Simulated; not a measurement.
# How the atoms of ZrAl₃ vibrate

ZrAl₃, cubic, space group Pm3̄m (No. 221). Drawn is one of the zone-centre modes. The arrows give direction and relative size of each atom's displacement. Modes computed with LDA by linear response (a plane-wave cutoff of 420 eV and 8 × 8 × 8 k-points).

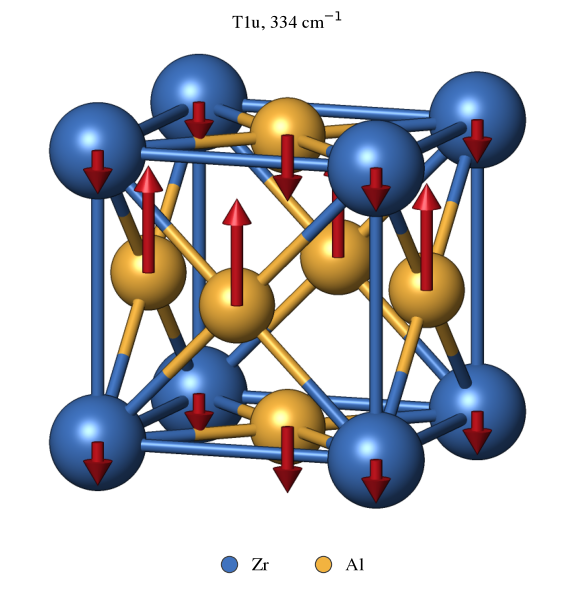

The T1u mode at 334 cm⁻¹ is threefold, so the motion can also point elsewhere; in it Al has 81 % of the kinetic energy.

The structure is taken as given: this run doesn't tell whether it is the form that the compound takes at room conditions.

Cost of the run (DFPT phonons, LDA, ZrAl3, 4 atoms, k-mesh 8×8×8, cutoff 420 eV): 12 s of wall time on 4 threads of Arm Neoverse V2, shared host.
